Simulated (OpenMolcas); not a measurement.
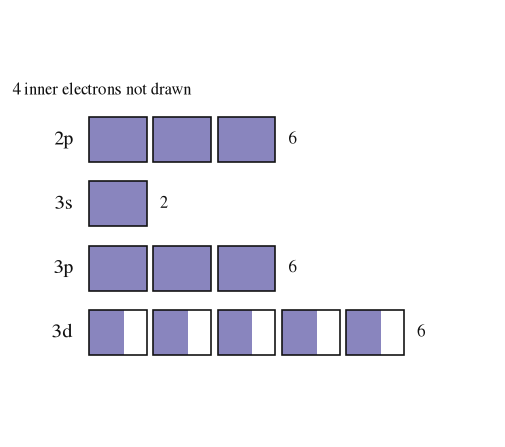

The outer shells of the leading configuration of the lowest level: a box for each of the 2l + 1 orbitals, shaded by the share of the shell that is filled, with the electron count at the right.

# Multiconfigurational calculation: Co³⁺ (part 1 of 2)

Co³⁺, among 6 point charges of −2 e at 1.78 Å, octahedron (Oh), whose field is part of the energies. Computed at this level: state-averaged CASSCF, active space 6 electrons in the shell 3d, basis ANO-RCC-VDZP, DKH2 scalar Hamiltonian, spin-orbit coupling by RASSI with atomic mean-field integrals (OpenMolcas).

## The program's output (extracts)
```
--- SEWARD ---
Basis set label: CO.ANO-RCC...5S4P2D1F.

      Electronic valence basis set:
      ------------------
      Associated Effective Charge  27.000000 au
      Associated Actual Charge     27.000000 au
      Nuclear Model: Point charge

      Shell  nPrim  nBasis  Cartesian Spherical Contaminant
         s      21       5        X
         p      15       4        X
         d      10       2                 X
         f       6       1                 X
                  Relativistic Douglas-Kroll-Hess integrals:
                    - DKH order of Hamiltonian: 2
                    - DKH order of Properties : 0
                  Atomic mean-field integrals
--- RASSCF ---
Wave function specifications:
      -----------------------------

      Number of closed shell electrons          18
      Number of electrons in active shells       6
      Max number of holes in RAS1 space          0
      Max nr of electrons in RAS3 space          0
      Number of inactive orbitals                9
      Number of active orbitals                  5
      Number of secondary orbitals              20
      Spin quantum number                      2.0
      State symmetry                             1
Orbital specifications:
      -----------------------

      Symmetry species                           1   2
                                                ag  au
      Frozen orbitals                            0   0
      Inactive orbitals                          3   6
      Active orbitals                            5   0
      RAS1 orbitals                              0   0
      RAS2 orbitals                              5   0
      RAS3 orbitals                              0   0
      Secondary orbitals                         7  13
      Deleted orbitals                           0   0
      Number of basis functions                 15  19
      Number of CSFs                             5
      Number of root(s) required                 5
      Iter CI   SX   CI       RASSCF       Energy    max ROT     max BLB   max BLB  Level Ln srch  Step   QN
          iter iter root      energy       change     param      element    value   shift minimum  type update
 Nr of preliminary CI iterations:   1
      Total energies have been shifted. Add                -1000.00 au
        1   1    5    0  -400.23428218    0.00E+00  -1.49E-01*   6  13 1  5.10E-01*  0.60   0.00    SX    NO
        2   1    6    0  -400.53433633   -3.00E-01* -2.11E-02    6  12 2  2.57E-01*  0.98   0.00    SX    NO
        3   1    5    0  -400.55388773   -1.96E-02* -1.15E-02    6  13 1  3.68E-02*  0.90   0.00    SX    NO
        4   1    5    0  -400.55514276   -1.26E-03* -1.33E-03    6  12 2  1.75E-02*  0.92   0.00    SX    NO
        5   1    4    0  -400.55525607   -1.13E-04* -1.38E-03    6  13 1  3.86E-03*  0.91   1.06    QN   YES
        6   1    4    0  -400.55526962   -1.35E-05* -3.41E-04    6  13 1  8.04E-04*  0.92   1.21    QN   YES
        7   1    4    0  -400.55527023   -6.06E-07*  4.16E-05    4  10 2 -1.36E-04*  0.92   1.09    QN   YES
        8   1    4    0  -400.55527026   -2.80E-08*  2.17E-05    4  11 1 -4.36E-05   0.92   1.41    QN   YES
        9   1    3    0  -400.55527026   -3.66E-09  -9.83E-07    6   9 2  4.62E-06   0.92   1.03    QN   YES
      Convergence after  9 iterations
       10   1    3    0  -400.55527026   -2.00E-11  -9.83E-07    5   8 2  1.23E-06   0.92   1.03    QN   YES
      Natural orbitals and occupation numbers for root  1
      sym 1:   1.000000   2.000000   1.000000   1.000000   1.000000
      Natural orbitals and occupation numbers for root  2
      sym 1:   1.000000   2.000000   1.000000   1.000000   1.000000
      Natural orbitals and occupation numbers for root  3
      sym 1:   2.000000   1.000000   1.000000   1.000000   1.000000
::    RASSCF root number  1 Total energy:  -1400.56708744
::    RASSCF root number  2 Total energy:  -1400.56708744
::    RASSCF root number  3 Total energy:  -1400.56708744
::    RASSCF root number  4 Total energy:  -1400.53754449
::    RASSCF root number  5 Total energy:  -1400.53754449
--- RASSCF ---
Wave function specifications:
      -----------------------------

      Number of closed shell electrons          18
      Number of electrons in active shells       6
      Max number of holes in RAS1 space          0
      Max nr of electrons in RAS3 space          0
      Number of inactive orbitals                9
      Number of active orbitals                  5
      Number of secondary orbitals              20
      Spin quantum number                      1.0
      State symmetry                             1
Orbital specifications:
      -----------------------

      Symmetry species                           1   2
                                                ag  au
      Frozen orbitals                            0   0
      Inactive orbitals                          3   6
      Active orbitals                            5   0
      RAS1 orbitals                              0   0
      RAS2 orbitals                              5   0
      RAS3 orbitals                              0   0
      Secondary orbitals                         7  13
      Deleted orbitals                           0   0
      Number of basis functions                 15  19
      Number of CSFs                            45
      Number of root(s) required                45
      Iter CI   SX   CI       RASSCF       Energy    max ROT     max BLB   max BLB  Level Ln srch  Step   QN
          iter iter root      energy       change     param      element    value   shift minimum  type update
 Nr of preliminary CI iterations:   1
      Total energies have been shifted. Add                -1000.00 au
        1   1    3    0  -400.37657482    0.00E+00   6.88E-03    8  15 1 -2.19E-02*  0.91   0.00    SX    NO
        2   1    5    0  -400.37733126   -7.56E-04* -1.09E-03    4  12 2 -1.43E-02*  0.89   0.00    SX    NO
        3   1    4    0  -400.37739802   -6.68E-05* -5.66E-04    8  15 1 -1.70E-03*  0.90   0.00    SX    NO
        4   1    4    0  -400.37740460   -6.57E-06* -9.33E-05    4  12 2 -1.24E-03*  0.90   0.00    SX    NO
        5   1    3    0  -400.37740529   -6.91E-07*  7.91E-05    4  12 2 -1.88E-04*  0.90   1.31    QN   YES
        6   1    3    0  -400.37740537   -8.57E-08* -7.06E-06    8  15 1  2.32E-05   0.90   0.96    QN   YES
        7   1    3    0  -400.37740537   -4.63E-10   1.82E-06    8  15 1  4.26E-06   0.90   1.11    QN   YES
      Convergence after  7 iterations
        8   1    3    0  -400.37740537   -2.91E-11   1.82E-06    4  11 1 -1.27E-06   0.90   1.11    QN   YES
      Natural orbitals and occupation numbers for root  1
      sym 1:   1.873522   1.262415   0.822185   1.683373   0.358505
      Natural orbitals and occupation numbers for root  2
      sym 1:   1.263824   1.873164   0.354351   1.683120   0.825541
      Natural orbitals and occupation numbers for root  3
      sym 1:   1.875455   1.503984   0.621984   1.443566   0.555012
::    RASSCF root number  1 Total energy:  -1400.46369355
::    RASSCF root number  2 Total energy:  -1400.46369355
::    RASSCF root number  3 Total energy:  -1400.46369355
::    RASSCF root number  4 Total energy:  -1400.45298991
::    RASSCF root number  5 Total energy:  -1400.45298991
::    RASSCF root number  6 Total energy:  -1400.45298991
::    RASSCF root number  7 Total energy:  -1400.44415993
::    RASSCF root number  8 Total energy:  -1400.44415993
::    RASSCF root number  9 Total energy:  -1400.44415993
::    RASSCF root number 10 Total energy:  -1400.43402393
::    RASSCF root number 11 Total energy:  -1400.43402393
::    RASSCF root number 12 Total energy:  -1400.42811225
::    RASSCF root number 13 Total energy:  -1400.42811225
::    RASSCF root number 14 Total energy:  -1400.42811225
::    RASSCF root number 15 Total energy:  -1400.42746864
::    RASSCF root number 16 Total energy:  -1400.42746864
::    RASSCF root number 17 Total energy:  -1400.42746864
::    RASSCF root number 18 Total energy:  -1400.41393118
::    RASSCF root number 19 Total energy:  -1400.41262472
::    RASSCF root number 20 Total energy:  -1400.41262472
::    RASSCF root number 21 Total energy:  -1400.41262472
::    RASSCF root number 22 Total energy:  -1400.41197614
::    RASSCF root number 23 Total energy:  -1400.41197614
::    RASSCF root number 24 Total energy:  -1400.41197614
::    RASSCF root number 25 Total energy:  -1400.40443062
::    RASSCF root number 26 Total energy:  -1400.40443062
::    RASSCF root number 27 Total energy:  -1400.39387696
::    RASSCF root number 28 Total energy:  -1400.38643001
::    RASSCF root number 29 Total energy:  -1400.38643001
::    RASSCF root number 30 Total energy:  -1400.38643001
--- RASSCF ---
Wave function specifications:
      -----------------------------

      Number of closed shell electrons          18
      Number of electrons in active shells       6
      Max number of holes in RAS1 space          0
      Max nr of electrons in RAS3 space          0
      Number of inactive orbitals                9
      Number of active orbitals                  5
      Number of secondary orbitals              20
      Spin quantum number                      0.0
      State symmetry                             1
Orbital specifications:
      -----------------------

      Symmetry species                           1   2
                                                ag  au
      Frozen orbitals                            0   0
      Inactive orbitals                          3   6
      Active orbitals                            5   0
      RAS1 orbitals                              0   0
      RAS2 orbitals                              5   0
      RAS3 orbitals                              0   0
      Secondary orbitals                         7  13
      Deleted orbitals                           0   0
      Number of basis functions                 15  19
      Number of CSFs                            50
      Number of root(s) required                50
      Iter CI   SX   CI       RASSCF       Energy    max ROT     max BLB   max BLB  Level Ln srch  Step   QN
          iter iter root      energy       change     param      element    value   shift minimum  type update
 Nr of preliminary CI iterations:   1
      Total energies have been shifted. Add                -1000.00 au
        1   1    3    0  -400.28888740    0.00E+00   3.38E-03    8  15 1 -1.08E-02*  0.89   0.00    SX    NO
        2   1    5    0  -400.28907551   -1.88E-04* -5.51E-04    4  12 2 -7.23E-03*  0.89   0.00    SX    NO
        3   1    4    0  -400.28909220   -1.67E-05*  2.86E-04    8  15 1 -8.55E-04*  0.89   0.00    SX    NO
        4   1    4    0  -400.28909382   -1.62E-06*  4.72E-05    4  12 2 -6.26E-04*  0.89   0.00    SX    NO
        5   1    3    0  -400.28909398   -1.66E-07* -3.72E-05    4  12 2 -8.31E-05   0.89   1.27    QN   YES
        6   1    3    0  -400.28909400   -2.00E-08*  2.60E-06    8  15 1  8.47E-06   0.89   0.97    QN   YES
        7   1    3    0  -400.28909400   -6.46E-11  -7.16E-07    8  15 1  1.64E-06   0.89   1.16    QN   YES
      Convergence after  7 iterations
        8   1    3    0  -400.28909400   -5.00E-12  -7.16E-07    4  11 1 -4.67E-07   0.89   1.16    QN   YES
      Natural orbitals and occupation numbers for root  1
      sym 1:   1.919526   1.919526   0.120710   1.919526   0.120710
      Natural orbitals and occupation numbers for root  2
      sym 1:   1.012151   1.945933   0.116528   1.935127   0.990260
      Natural orbitals and occupation numbers for root  3
      sym 1:   1.945720   1.094684   0.913123   1.852931   0.193541
::    RASSCF root number  1 Total energy:  -1400.42659944
::    RASSCF root number  2 Total energy:  -1400.40990069
::    RASSCF root number  3 Total energy:  -1400.40990069
::    RASSCF root number  4 Total energy:  -1400.40990069
::    RASSCF root number  5 Total energy:  -1400.39361686
::    RASSCF root number  6 Total energy:  -1400.39361686
::    RASSCF root number  7 Total energy:  -1400.39361686
::    RASSCF root number  8 Total energy:  -1400.38336981
::    RASSCF root number  9 Total energy:  -1400.38336981
::    RASSCF root number 10 Total energy:  -1400.37918766
::    RASSCF root number 11 Total energy:  -1400.37284741
::    RASSCF root number 12 Total energy:  -1400.37284741
::    RASSCF root number 13 Total energy:  -1400.37284741
::    RASSCF root number 14 Total energy:  -1400.37270475
::    RASSCF root number 15 Total energy:  -1400.37129959
::    RASSCF root number 16 Total energy:  -1400.37129959
::    RASSCF root number 17 Total energy:  -1400.37129959
::    RASSCF root number 18 Total energy:  -1400.35872791
::    RASSCF root number 19 Total energy:  -1400.35872791
::    RASSCF root number 20 Total energy:  -1400.35153184
::    RASSCF root number 21 Total energy:  -1400.35153184
::    RASSCF root number 22 Total energy:  -1400.35153184
::    RASSCF root number 23 Total energy:  -1400.33603346
::    RASSCF root number 24 Total energy:  -1400.33603346
::    RASSCF root number 25 Total energy:  -1400.33603346
::    RASSCF root number 26 Total energy:  -1400.33148025
::    RASSCF root number 27 Total energy:  -1400.31111709
::    RASSCF root number 28 Total energy:  -1400.31111709
::    RASSCF root number 29 Total energy:  -1400.29445208
::    RASSCF root number 30 Total energy:  -1400.28757768
```

(Continued in part 2.) Outcome of the run: converged.

Timing: the OpenMolcas run behind this took 23 s of wall time on one thread of Arm Neoverse V1. Command: `OMP_NUM_THREADS=1 MOLCAS_MEM=1689 MOLCAS_PROJECT=a pymolcas a.inp > a.log`. The host was shared, so the time is rough.
